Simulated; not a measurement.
# X-ray emission from the valence band of NaBN₂H₆

NaBN₂H₆ in the monoclinic space group P2₁/c, with a = 4.975 Å, b = 7.961 Å, c = 10.246 Å and β = 115.2°. Calculated with the LDA functional (a plane-wave cutoff of 420 eV and 4 × 4 × 2 k-points); the density of states was taken on 8 × 4 × 4 k-points. Each emission line was made from the density of states around the emitting atom, broadened by 0.2 eV (Gaussian, full width), by the core hole's lifetime and by 0.08 eV more for each eV of depth, for the lifetime of the hole that is left in the band, without transition matrix elements; energies count from the valence-band top, not from the core level.

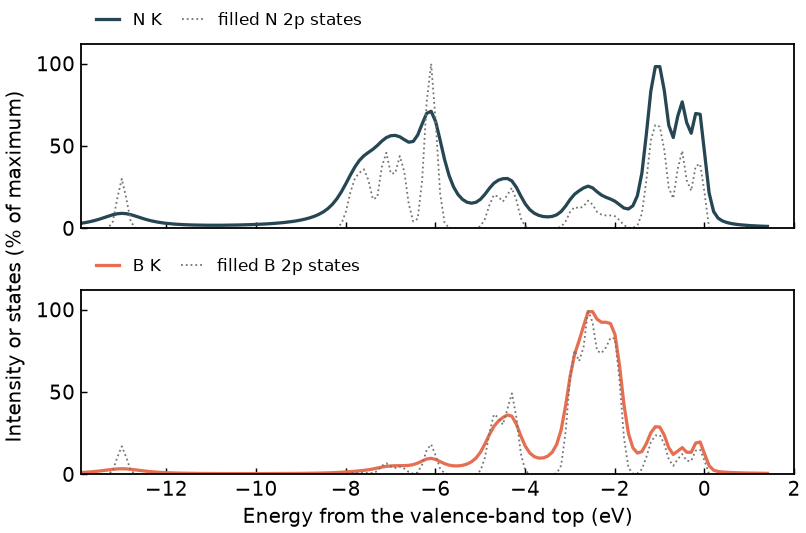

Maxima of at least 15 % of a line's height: B K at −4.4 eV (36 %), −2.6 eV (100 %), −1.1 eV (29 %), −0.5 eV (16 %) and −0.1 eV (21 %). Each line shows only some of the states around its own atom: N K the p states of N; B K the p states of B.

The run (SCF, bands and DOS, LDA, NaBH6N2, 40 atoms, k-mesh 4×4×2, cutoff 420 eV, dense mesh 8×4×4) took 44 s on 4 threads of Intel Xeon at 2.60GHz (Ice Lake), shared host.
